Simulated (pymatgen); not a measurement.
# X-ray and neutron powder patterns of Co₂RuO₄

Co₂RuO₄ in the orthorhombic space group Imma, with a = 5.627 Å, b = 5.993 Å and c = 8.706 Å (computed by DFT). The two patterns below are simulations from the same structure, for Cu Kα₁ radiation (1.5406 Å) and neutrons of 1.594 Å (without magnetic scattering). The axis d doesn’t depend on the wavelength, so lines of the same planes stand at the same place.

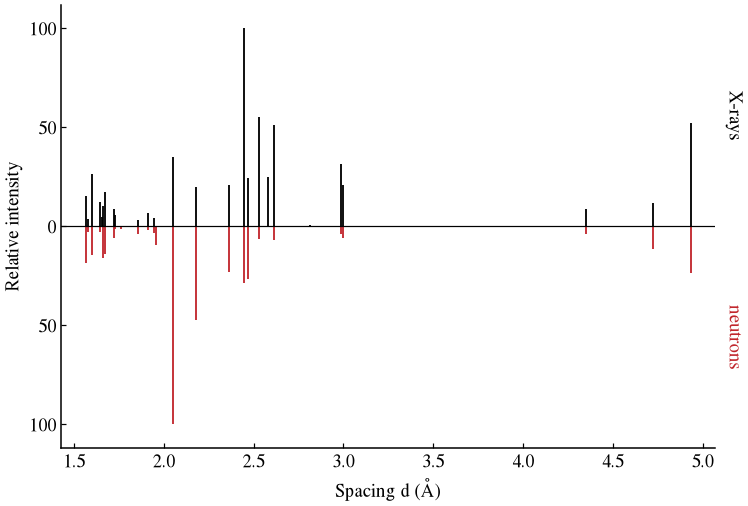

In the range that both cover, (211) (d = 2.444 Å) is the strongest line with X-rays and (220) (d = 2.051 Å) with neutrons. (220) goes from 35 % with X-rays to 100 % with neutrons. (211) goes from 100 % with X-rays to 29 % with neutrons. X-rays scatter from electrons, so Ru with 44 of them outweighs O with 8, and the atoms' scattering falls off towards small d. Neutrons scatter from nuclei, without such a fall-off, and with scattering lengths that have nothing to do with the number of electrons: 7.0 fm for Ru, 2.5 fm for Co and 5.8 fm for O. Both patterns are scaled to their strongest line in the range shown; lines under about 0.5 % are missing. The structure is taken as given: this run doesn't tell whether it is the form that the compound takes at room conditions.

What the underlying runs cost (pymatgen, Co2RuO4), all on 1 thread of Arm Neoverse V1, shared host:

| run | wall time |
| --- | --- |
| X-ray powder pattern | 1.5 s |
| neutron powder pattern | 1.5 s |
